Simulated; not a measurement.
# TiB: element swaps in one structure, part 3 of 3

What happens to the structure of TiB under Ti → Pb; Ti → Ir? Each swap replaces an element on all its sites; cell and atoms are relaxed again.

DFT PBE, scalar-relativistic, plane waves, PAW. Earlier steps stand in the parts before.

**5. The relaxation (BPb)**

input.yaml

```yaml
crystal:
  lattice:
    - [0.0, 2.7549537753, 2.7549537753]
    - [2.7549537753, 0.0, 2.7549537753]
    - [2.7549537753, 2.7549537753, 0.0]
  atoms:
    - { symbol: Pb, position: [0.75, 0.75, 0.75] }
    - { symbol: B, position: [0.0, 0.0, 0.0] }
basis:
  ecutwfc: 420
kpoints:
  mp_grid: { grid: [14, 14, 14] }
hamiltonian:
  xc: pbe
scf:
  occupations: { method: gaussian, width: 0.1 }
output:
  forces: true
  stress: true
  eigenvalues: true
relax:
  adjacent_minimum: "off"
  f_tol: 0.01
  max_steps: 60
  cell: { stress_tol: 0.1 }
```

Log (excerpt; [...] marks lines left out):

```text
Warning: RAYON_NUM_THREADS=1 ignored (pool sized by the plan → 1); use --threads N
[...]
Pseudopotentials: kind: paw
Pseudopotential: Pb, paw, valence charge 14, recommended cutoff 420 eV (normal), Pb.paw
Pseudopotential: B, paw, valence charge 3, recommended cutoff 420 eV (normal), B.paw
Functional definition: PBE
[...]
Crystal: 2 atoms, lattice volume = 41.819 Å³
[...]
  F+E_penalty+E_count = -12060.01432846 eV   max|allowed force component| = 4.163e-17 eV/Å   (the final SCF, on the basis selected at the relaxed cell)
  cell:  # Å, volume = 42.0332 Å³
    - [-4.585834829606032e-34, 2.759650848121328, 2.759650848121328]
    - [2.759650848121328, 1.98719509282928e-33, 2.759650848121328]
    - [2.759650848121328, 2.759650848121328, 2.1910099741451035e-33]
  atoms:
    - { symbol: Pb, position: [0.75, 0.75, 0.75] }
    - { symbol: B, position: [8.913255464064284e-34, -8.447202890779878e-34, -1.0194900040596404e-33] }
```

Run time: 17 s. Hardware: 1 thread of an Arm CPU, shared host; peak memory 0.37 GiB.

Relaxation path:

| step | energy from step 1 (eV/cell) | largest force component (eV/Å) | pressure (GPa) | volume (Å³) |
| --- | --- | --- | --- | --- |
| 1 | 0.0000 | 0.0000 | 0.26 | 41.82 |
| 2 | -0.0001 | 0.0000 | -0.05 | 42.03 |
| 3 | -0.0001 | 0.0000 | -0.05 | 42.03 |

Step 1 is the start. Step 3 repeats the geometry before it on a plane-wave basis chosen anew for that cell, so its energy need not be comparable with the rows above.

Lengths and angles in the start's conventional setting:

|  | before | after | change |
| --- | --- | --- | --- |
| a (Å) | 5.510 | 5.519 | +0.2 % |
| b (Å) | 5.510 | 5.519 | +0.2 % |
| c (Å) | 5.510 | 5.519 | +0.2 % |
| volume (Å³/atom) | 20.91 | 21.02 | +0.5 % |
| shortest distance (Å) | 2.386 | 2.390 | +0.2 % |
| space group (0.01 Å) | F-43m | F-43m | same |

Forces and stress were held to the start's 24 operations: a distortion of lower symmetry was not tested.

**6. Ti → Ir: the starting cell**

BIr starts from the relaxed positions of TiB, with all lengths scaled by 0.948, a guess from tabulated radii.

**7. A first look at the start (BIr)**

input.yaml

```yaml
crystal:
  lattice:
    - [0.0, 2.350759924, 2.350759924]
    - [2.350759924, 0.0, 2.350759924]
    - [2.350759924, 2.350759924, 0.0]
  atoms:
    - { symbol: Ir, position: [0.75, 0.75, 0.75] }
    - { symbol: B, position: [0.0, 0.0, 0.0] }
basis:
  ecutwfc: 420
kpoints:
  mp_grid: { grid: [6, 6, 6] }
hamiltonian:
  xc: pbe
scf:
  occupations: { method: gaussian, width: 0.1 }
output:
  forces: true
  stress: true
  eigenvalues: true
```

Log (excerpt; [...] marks lines left out):

```text
[...]
SCF converged after 6 iterations
Free energy (F): -12091.038756 eV
[...]
E sigma→0 (E₀):  -12091.038756 eV
Entropy (-TS):   -0.000000 eV (-0.000 meV/atom)
Fermi energy:    15.119748 eV
[...]
--- Forces (eV/Å), atoms counted from 1 ---
  atom   1  Ir     0.00000000    -0.00000000     0.00000000
  atom   2  B     -0.00000000     0.00000000     0.00000000
[...]
--- Stress (GPa, compression-positive) ---
        2.416720       0.000000       0.000000
        0.000000       2.416720      -0.000000
        0.000000      -0.000000       2.416720
  P = ⅓ Tr σ = 2.4167 GPa (24.167 kbar)
--- Band table (eV; the first three rows and the last of 16) ---
  k-point 0: bands = ["-76.4370", "-33.3517", "-33.3517", "-33.3517", "4.5866", "10.4455", "10.4455", "10.4455", "13.6971", "13.6971", "23.2747", "24.4060", "24.4060", "24.4060"]
[...]
```

It took 0.6 s on 1 thread of an Arm CPU, shared host; peak memory 0.26 GiB.

From the probe: pressure 2.4 GPa, largest force 0.00 eV/Å, gap on this mesh 0.64 eV. By this gap the next run takes a mesh of 10×10×10 and a smearing of 0.02 eV.

**8. Full relaxation (BIr)**

Changes to input.yaml since step 7:

```diff
@@ -11,3 +11,3 @@
 kpoints:
-  mp_grid: { grid: [6, 6, 6] }
+  mp_grid: { grid: [10, 10, 10] }
 hamiltonian:
@@ -15,3 +15,3 @@
 scf:
-  occupations: { method: gaussian, width: 0.1 }
+  occupations: { method: gaussian, width: 0.02 }
 output:
@@ -20 +20,6 @@
   eigenvalues: true
+relax:
+  adjacent_minimum: "off"
+  f_tol: 0.01
+  max_steps: 60
+  cell: { stress_tol: 0.1 }
```

Log:

```text
Warning: RAYON_NUM_THREADS=1 ignored (pool sized by the plan → 1); use --threads N
[... 2 set-up lines as earlier in the session ...]
Pseudopotential: Ir, paw, valence charge 17, recommended cutoff 420 eV (normal), Ir.paw
[... 6 set-up lines as earlier in the session ...]
Crystal: 2 atoms, lattice volume = 25.981 Å³
Basis set: ecut = 420 eV, 531 PW (Γ), exchange–correlation on 48×48×48 points (8 copies of the dense FFT grid, shifted against one another)
Bands: 14, of which v1, the nominal top of the filled ones, is band 10 counted from 1 (9 counted from 0)
[... 2 set-up lines as earlier in the session ...]
k-points: 47 of 1000 (time reversal used)
Non-local potential: Ir, projectors of the file, l = 0: 3, l = 1: 2, l = 2: 2, l = 3: 1
[... 2 set-up lines as earlier in the session ...]
PAW one-centre angular grid: Ir, 590 points (default); XC on 64 Gauss nodes
[... 4 set-up lines as earlier in the session ...]
SCF iter   1: F=—  HF=-12091.094891 eV  |F-HF|=—  |Δ(HF+E_count)|=         —  Δρ=7.30e-3  dr2=8.80e-3  ethr=1.77e-3  ⟨swp⟩=5.0  Hψ=3230  notcnv=0
preconditioner: auto → none  [insulator: Δε(μ)=0.501 eV  Ē_g=9.817 eV  σ=0.020 eV  W_gap=1.00  n_scr=8 (ndim 8)  ℏωp=25.2 eV  f_vac=0.000  D(μ)=0.00/eV (n_scr^D=0)  ε∞_Penn≈7.6]
SCF iter   2: F=—  HF=-12091.093693 eV  |F-HF|=—  |Δ(HF+E_count)|=   1.20e-3  Δρ=3.49e-3  dr2=1.50e-3  ethr=4.40e-5  ⟨swp⟩=2.0  Hψ=1234  notcnv=0
SCF iter   3: F=—  HF=-12091.093508 eV  |F-HF|=—  |Δ(HF+E_count)|=   1.85e-4  Δρ=3.12e-4  dr2=7.76e-6  ethr=7.52e-6  ⟨swp⟩=2.1  Hψ=1100  notcnv=0
SCF iter   4: F=—  HF=-12091.093518 eV  |F-HF|=—  |Δ(HF+E_count)|=   1.08e-5  Δρ=5.45e-5  dr2=4.45e-7  ethr=3.88e-8  ⟨swp⟩=2.7  Hψ=1170  notcnv=0
iter 5 did not close the SCF: its close was put off for the readings that it lacked (scf_convergence_deferred on its scf_iter line)
SCF iter   5: F=-12091.093519 eV  HF=-12091.093519 eV  |F-HF|=1.36e-8  |Δ(HF+E_count)|=   2.31e-7  Δρ=7.77e-6  dr2=7.30e-9  ethr=2.22e-9  ⟨swp⟩=2.1  Hψ=950  notcnv=0
SCF iter   6: F=-12091.093519 eV  HF=-12091.093519 eV  |F-HF|=2.51e-10  |Δ(HF+E_count)|=   1.63e-8  Δρ=1.37e-6  dr2=1.97e-10  ethr=3.65e-11  ⟨swp⟩=1.7  Hψ=2120  notcnv=0
SCF 1 converged in 6 iterations: F = -12091.093519 eV  dr2 = 1.97e-10
relax step   1: F+E_penalty+E_count = -12091.09351863 eV  Δ(F+E_penalty+E_count) = +0.000e0 eV  max|allowed force component| = 4.626e-16 eV/Å  Δτ_max = 0.0000 Å  P = +2.176 GPa  Ω = 25.981 Å³  (6 SCF iters, dr2 threshold 1.00e-7 eV, accepted)
Crystal: 2 atoms, lattice volume = 26.239 Å³
[... 2 set-up lines as earlier in the session ...]
iter 1 solved again at ethr=5.42e-6 eV; its pass at ethr=3.10e-3 eV (dr2=1.08e-3 eV) is discarded
SCF iter   1: F=—  HF=-12091.095383 eV  |F-HF|=—  |Δ(HF+E_count)|=         —  Δρ=1.77e-3  dr2=1.15e-3  ethr=5.42e-6  ⟨swp⟩=2.1  Hψ=4005  notcnv=0
preconditioner: auto → none  [insulator: Δε(μ)=0.441 eV  Ē_g=9.738 eV  σ=0.020 eV  W_gap=1.00  n_scr=8 (ndim 8)  ℏωp=25.1 eV  f_vac=0.000  D(μ)=0.00/eV (n_scr^D=0)  ε∞_Penn≈7.6]
SCF iter   2: F=—  HF=-12091.095113 eV  |F-HF|=—  |Δ(HF+E_count)|=   2.70e-4  Δρ=6.95e-4  dr2=1.67e-4  ethr=5.42e-6  ⟨swp⟩=1.4  Hψ=742  notcnv=0
SCF iter   3: F=—  HF=-12091.095073 eV  |F-HF|=—  |Δ(HF+E_count)|=   3.95e-5  Δρ=7.02e-5  dr2=8.48e-7  ethr=8.37e-7  ⟨swp⟩=2.0  Hψ=836  notcnv=0
iter 4 did not close the SCF: its close was put off for the readings that it lacked (scf_convergence_deferred on its scf_iter line)
SCF iter   4: F=-12091.095073 eV  HF=-12091.095073 eV  |F-HF|=6.14e-9  |Δ(HF+E_count)|=   5.27e-8  Δρ=7.53e-6  dr2=1.45e-8  ethr=4.24e-9  ⟨swp⟩=2.1  Hψ=928  notcnv=0
iter 5 did not close the SCF: its close was put off for the readings that it lacked (scf_convergence_deferred on its scf_iter line)
SCF iter   5: F=-12091.095073 eV  HF=-12091.095073 eV  |F-HF|=1.78e-10  |Δ(HF+E_count)|=   1.38e-9  Δρ=1.71e-6  dr2=5.39e-10  ethr=7.25e-11  ⟨swp⟩=2.3  Hψ=985  notcnv=0
SCF iter   6: F=-12091.095073 eV  HF=-12091.095073 eV  |F-HF|=3.64e-12  |Δ(HF+E_count)|=  1.13e-10  Δρ=3.13e-7  dr2=1.45e-11  ethr=2.70e-12  ⟨swp⟩=1.0  Hψ=1758  notcnv=0
SCF 2 converged in 6 iterations: F = -12091.095073 eV  dr2 = 1.45e-11
relax step   2: F+E_penalty+E_count = -12091.09507314 eV  Δ(F+E_penalty+E_count) = -1.555e-3 eV  max|allowed force component| = 3.146e-16 eV/Å  Δτ_max = 0.0000 Å  P = +0.047 GPa  Ω = 26.239 Å³  energy of the carried Pulay correction = -2.219e-4 eV  (6 SCF iters, dr2 threshold 2.00e-7 eV, accepted)
[... 1 set-up line as earlier in the session ...]
iter 1 solved again at ethr=5.43e-8 eV; its pass at ethr=3.10e-3 eV (dr2=1.09e-5 eV) is discarded
SCF iter   1: F=—  HF=-12091.095267 eV  |F-HF|=—  |Δ(HF+E_count)|=         —  Δρ=1.47e-4  dr2=1.48e-7  ethr=5.43e-8  ⟨swp⟩=3.0  Hψ=5151  notcnv=0
preconditioner: auto → none  [insulator: Δε(μ)=0.453 eV  Ē_g=9.735 eV  σ=0.020 eV  W_gap=1.00  n_scr=8 (ndim 8)  ℏωp=25.1 eV  f_vac=0.000  D(μ)=0.00/eV (n_scr^D=0)  ε∞_Penn≈7.7]
SCF iter   2: F=—  HF=-12091.095296 eV  |F-HF|=—  |Δ(HF+E_count)|=   2.91e-5  Δρ=7.33e-5  dr2=3.49e-8  ethr=7.41e-10  ⟨swp⟩=1.1  Hψ=678  notcnv=0
SCF iter   3: F=—  HF=-12091.095304 eV  |F-HF|=—  |Δ(HF+E_count)|=   8.76e-6  Δρ=2.29e-6  dr2=1.82e-10  ethr=1.75e-10  ⟨swp⟩=1.0  Hψ=668  notcnv=0
iter 4 did not close the SCF: its close was put off for the readings that it lacked (scf_convergence_deferred on its scf_iter line)
SCF iter   4: F=-12091.095304 eV  HF=-12091.095304 eV  |F-HF|=3.46e-11  |Δ(HF+E_count)|=   7.79e-9  Δρ=2.30e-7  dr2=2.49e-12  ethr=1.00e-12  ⟨swp⟩=2.0  Hψ=1110  notcnv=0
iter 5 did not close the SCF: its close was put off for the readings that it lacked (scf_convergence_deferred on its scf_iter line)
SCF iter   5: F=-12091.095304 eV  HF=-12091.095304 eV  |F-HF|=0.00e0  |Δ(HF+E_count)|=  3.09e-11  Δρ=3.38e-8  dr2=1.16e-13  ethr=1.00e-12  ⟨swp⟩=1.0  Hψ=658  notcnv=0
iter 6 did not close the SCF: its close was put off for the readings that it lacked (scf_convergence_deferred on its scf_iter line)
SCF iter   6: F=-12091.095304 eV  HF=-12091.095304 eV  |F-HF|=3.64e-12  |Δ(HF+E_count)|=  3.64e-12  Δρ=2.85e-9  dr2=6.84e-16  ethr=1.00e-12  ⟨swp⟩=1.0  Hψ=658  notcnv=0
iter 7 did not close the SCF: its close was put off for the readings that it lacked (scf_convergence_deferred on its scf_iter line)
SCF iter   7: F=-12091.095304 eV  HF=-12091.095304 eV  |F-HF|=0.00e0  |Δ(HF+E_count)|=    0.00e0  Δρ=6.20e-10  dr2=3.27e-17  ethr=1.00e-12  ⟨swp⟩=1.0  Hψ=658  notcnv=0
SCF iter   8: F=-12091.095304 eV  HF=-12091.095304 eV  |F-HF|=5.46e-12  |Δ(HF+E_count)|=  1.82e-12  Δρ=8.97e-11  dr2=2.21e-18  ethr=1.00e-12  ⟨swp⟩=1.0  Hψ=1504  notcnv=0
SCF 3 converged in 8 iterations: F = -12091.095304 eV  dr2 = 2.21e-18
relax step   3: F+E_penalty+E_count = -12091.09530450 eV  Δ(F+E_penalty+E_count) = -2.314e-4 eV  max|allowed force component| = 2.868e-16 eV/Å  Δτ_max = 0.0000 Å  P = +0.049 GPa  Ω = 26.239 Å³  stress off target by 4.92e-2 GPa  SCF on the basis re-selected at this cell (its energy is not comparable with the rows above)  (8 SCF iters)
basis re-selected at this cell: Δ(F+E_penalty+E_count) = -2.314e-4 eV, ΔP = +0.002 GPa vs the last step (what re-selecting the basis moved, of the pressure what is left beyond the Pulay correction that the steps carried, after the strain that the cell walked since its last selection, with what the two solves' SCF thresholds leave and, on support functions, any second-order correction that the steps lacked; it is no measure of the basis error at this ecutwfc). This SCF's stress stands 4.92e-2 GPa from its target on what of the cell is left free (relax.cell.stress_tol is 1.00e-1 GPa) and its largest allowed force component is 2.87e-16 eV/Å (relax.f_tol is 1.00e-2 eV/Å): within both
SCF converged after 8 iterations
Free energy (F): -12091.095304 eV
Harris-Foulkes:  -12091.095304 eV  (|F-HF|=5.46e-12)
Internal energy: -12091.095304 eV  (E = F + TS)
E sigma→0 (E₀):  -12091.095304 eV
Fermi energy:    14.970938 eV
--- Per-component energies (eV) ---
  E_band       = -220.053852
  E_kinetic    = 670.575706
  E_local      = -1667.893772  (includes V_loc(G=0)·N_el)
  E_nonlocal   = 86.831376
  E_hartree    = 631.396374
  E_xc         = -298.991165
  E_vxc        = -336.661103  (∫ρ·V_xc dr)
  E_paw        = -9302.740174  (= ΣΔE_a)
  E_vpaw       = -235.698876  (= ΣTr[D̂ρ^β])
  E_aug_tail   = 0.000070  (compensation charges beyond the density's cutoff)
  E_ewald      = -2210.273719
  E_smearing   = -0.000000  (= −TS)
  E_closure    = 0.000000  (closes the sum)
  Σ components = -12091.095304   (vs F -12091.095304, Δ=0.00e0)
--- Forces (eV/Å), atoms counted from 1 ---
  atom   1  Ir     0.00000000    -0.00000000    -0.00000000
  atom   2  B      0.00000000     0.00000000     0.00000000
  max |Σ_I F_I| component: 3.15e-16 eV/Å
--- Stress (GPa, compression-positive) ---
        0.049162       0.000000       0.000000
        0.000000       0.049162       0.000000
        0.000000       0.000000       0.049162
  P = ⅓ Tr σ = 0.0492 GPa (0.492 kbar)
--- Band table (eV; the first three rows and the last of 47) ---
  k-point 0: bands = ["-76.6269", "-33.5381", "-33.5381", "-33.5381", "4.4562", "10.3010", "10.3010", "10.3010", "13.5158", "13.5158", "23.0287", "24.1362", "24.1362", "24.1362"]
  k-point 1: bands = ["-76.6267", "-33.5468", "-33.5396", "-33.5396", "4.6655", "10.2328", "10.3916", "10.3916", "13.4708", "13.4708", "23.1463", "23.6505", "24.0208", "24.0208"]
  k-point 2: bands = ["-76.6259", "-33.5693", "-33.5434", "-33.5434", "5.2481", "10.1104", "10.6041", "10.6041", "13.4299", "13.4299", "21.3165", "23.4992", "23.4992", "24.3215"]
  k-point 46: bands = ["-76.6229", "-33.6071", "-33.5914", "-33.5753", "8.0400", "9.8849", "11.8249", "11.8982", "13.8505", "14.7442", "15.1976", "17.5663", "19.3017", "27.5081"]
--- Relaxed structure (2 steps of the walk, 2 accepted, 1 SCFs on fresh bases) ---
  F+E_penalty+E_count = -12091.09530450 eV   max|allowed force component| = 2.868e-16 eV/Å   (the final SCF, on the basis selected at the relaxed cell)
  cell:  # Å, volume = 26.2392 Å³
    - [3.821529024671692e-35, 2.3585235314114223, 2.3585235314114223]
    - [2.3585235314114223, 6.751367943586656e-34, 2.3585235314114223]
    - [2.3585235314114223, 2.3585235314114223, 4.84060343125081e-34]
  atoms:
    - { symbol: Ir, position: [0.75, 0.75, 0.75] }
    - { symbol: B, position: [3.4478021765993053e-34, -3.3112555557438876e-34, -3.242982245316178e-34] }
```

Wall time 4.6 s (1 thread of an Arm CPU, shared host); peak memory 0.3 GiB.

Step by step:

```
step  E - E(step 1) (eV/cell)  largest force component (eV/Å)  pressure (GPa)  volume (Å³)
   1                   0.0000                          0.0000            2.18        25.98
   2                  -0.0016                          0.0000            0.05        26.24
   3                  -0.0018                          0.0000            0.05        26.24
```

Step 1 is the start. Step 3 repeats the geometry before it on a plane-wave basis chosen anew for that cell, so its energy need not be comparable with the rows above.

Lengths and angles in the start's conventional setting:

|  | before | after | change |
| --- | --- | --- | --- |
| a (Å) | 4.702 | 4.717 | +0.3 % |
| b (Å) | 4.702 | 4.717 | +0.3 % |
| c (Å) | 4.702 | 4.717 | +0.3 % |
| volume (Å³/atom) | 12.99 | 13.12 | +1.0 % |
| shortest distance (Å) | 2.036 | 2.043 | +0.3 % |
| space group (0.01 Å) | F-43m | F-43m | same |

Forces and stress were held to the start's 24 operations: a distortion of lower symmetry was not tested.

**9. Relaxation repeated (BIr)**

Changes to input.yaml since step 8:

```diff
@@ -2,5 +2,5 @@
   lattice:
-    - [0.0, 2.350759924, 2.350759924]
-    - [2.350759924, 0.0, 2.350759924]
-    - [2.350759924, 2.350759924, 0.0]
+    - [0.0, 2.3585235314, 2.3585235314]
+    - [2.3585235314, 0.0, 2.3585235314]
+    - [2.3585235314, 2.3585235314, 0.0]
   atoms:
@@ -11,3 +11,3 @@
 kpoints:
-  mp_grid: { grid: [10, 10, 10] }
+  mp_grid: { grid: [14, 14, 14] }
 hamiltonian:
```

Log (excerpt; [...] marks lines left out):

```text
Warning: RAYON_NUM_THREADS=1 ignored (pool sized by the plan → 1); use --threads N
[...]
[... 4 set-up lines as earlier in the session ...]
[...]
Crystal: 2 atoms, lattice volume = 26.239 Å³
[...]
--- Relaxed structure (1 steps of the walk, 1 accepted, 1 SCFs on fresh bases) ---
  F+E_penalty+E_count = -12091.09926546 eV   max|allowed force component| = 4.718e-16 eV/Å   (the final SCF, on the basis selected at the relaxed cell)
  cell:  # Å, volume = 26.2392 Å³
    - [0.0, 2.3585235314, 2.3585235314]
    - [2.3585235314, 0.0, 2.3585235314]
    - [2.3585235314, 2.3585235314, 0.0]
  atoms:
    - { symbol: Ir, position: [0.75, 0.75, 0.75] }
    - { symbol: B, position: [0.0, 0.0, 0.0] }
```

Wall time 6.5 s (1 thread of an Arm CPU, shared host); peak memory 0.33 GiB.

Step by step:

```
step  energy from step 1 (eV/cell)  largest force component (eV/Å)  pressure (GPa)  volume (Å³)
   1                        0.0000                          0.0000            0.05        26.24
   2                        0.0000                          0.0000            0.05        26.24
```

Step 1 is the start. Step 2 repeats the geometry before it on a plane-wave basis chosen anew for that cell, so its energy need not be comparable with the rows above.

Lengths and angles in the start's conventional setting:

|  | before | after | change |
| --- | --- | --- | --- |
| a (Å) | 4.717 | 4.717 | 0.0 % |
| b (Å) | 4.717 | 4.717 | 0.0 % |
| c (Å) | 4.717 | 4.717 | 0.0 % |
| volume (Å³/atom) | 13.12 | 13.12 | 0.0 % |
| shortest distance (Å) | 2.043 | 2.043 | 0.0 % |
| space group (0.01 Å) | F-43m | F-43m | same |

The run keeps the 24 symmetry operations of the start, so it could not have lowered the symmetry.

**10. The gap over the whole zone (BIr)**

Changes to input.yaml since step 9:

```diff
@@ -12,2 +12,3 @@
   mp_grid: { grid: [14, 14, 14] }
+  band_path: { path: [VBM, CBM], npoints: 2 }
 hamiltonian:
@@ -20,6 +21,7 @@
   eigenvalues: true
-relax:
-  adjacent_minimum: "off"
-  f_tol: 0.01
-  max_steps: 60
-  cell: { stress_tol: 0.1 }
+checkpoint:
+  read: start.run
+  write: ck
+  compress: false
+  write_wavefunctions: false
+  write_every: 100000
```

Log (excerpt; [...] marks lines left out):

```text
[...]
SCF converged after 6 iterations
Free energy (F): -12091.099265 eV
[...]
E sigma→0 (E₀):  -12091.099265 eV
Fermi energy:    14.987283 eV
[...]
--- Forces (eV/Å), atoms counted from 1 ---
  atom   1  Ir     0.00000000    -0.00000000     0.00000000
  atom   2  B     -0.00000000     0.00000000     0.00000000
[...]
--- Stress (GPa, compression-positive) ---
        0.054931      -0.000000       0.000000
        0.000000       0.054931      -0.000000
        0.000000      -0.000000       0.054931
  P = ⅓ Tr σ = 0.0549 GPa (0.549 kbar)
--- Band table (eV; the first three rows and the last of 104) ---
  k-point 0: bands = ["-76.6250", "-33.5362", "-33.5362", "-33.5362", "4.4561", "10.3016", "10.3016", "10.3016", "13.5172", "13.5172", "23.0285", "24.1361", "24.1361", "24.1361"]
[...]
```

It took 4.5 s on 1 thread of an Arm CPU, shared host; peak memory 0.32 GiB.

start.run is the saved state of the run that this one goes on from.

Valence top (0.250, -0.500, -0.250), conduction bottom (0.250, -0.500, -0.250) in fractional k; the gap is 0.363 eV.

**11. Side by side**

```csv
swap,formula,volume (Å³/atom),a (Å),b (Å),c (Å),gap (eV),space group,ΔH_f (eV/atom)
none,TiB,15.25,3.507,3.507,3.507,metal,F-43m (216),0.711
Ti → Pb,BPb,21.02,3.903,3.903,3.903,metal,F-43m (216),1.158
Ti → Ir,BIr,13.12,3.335,3.335,3.335,0.36 d,F-43m (216),0.064
```

Lengths are those of the computed cell. Gaps are Kohn-Sham gaps over the whole zone (d direct, i indirect). Formation energies count from the elements' standard states in the same functional (gases as molecules), at zero temperature and without zero-point motion.

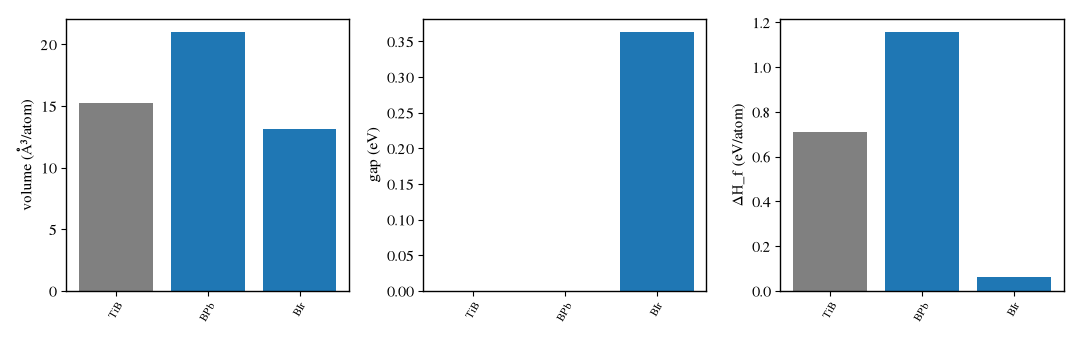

Volume, gap and formation energy of each crystal; the start is grey.

**12. Outcome**

The summary covers parts 1 to 3.

| quantity | value |
| --- | --- |
| Ti → Pb (BPb) | 21.02 Å³/atom, gap none (metal), ΔH_f +1.16 eV/atom |
| Ti → Ir (BIr) | 13.12 Å³/atom, gap 0.36 eV, ΔH_f +0.06 eV/atom |

Per atom and against the relaxed parent, BPb is the largest of the new crystals (+37.8 %) and BIr the smallest (-14.0 %). The start is a metal, while BIr opens a gap. BIr has the lowest formation energy in this structure (0.06 eV/atom). TiB, BPb and BIr lie above the elements, so they would not form from them in this structure. Spin-orbit coupling is left out, which matters for the bands of Ir, Pb.
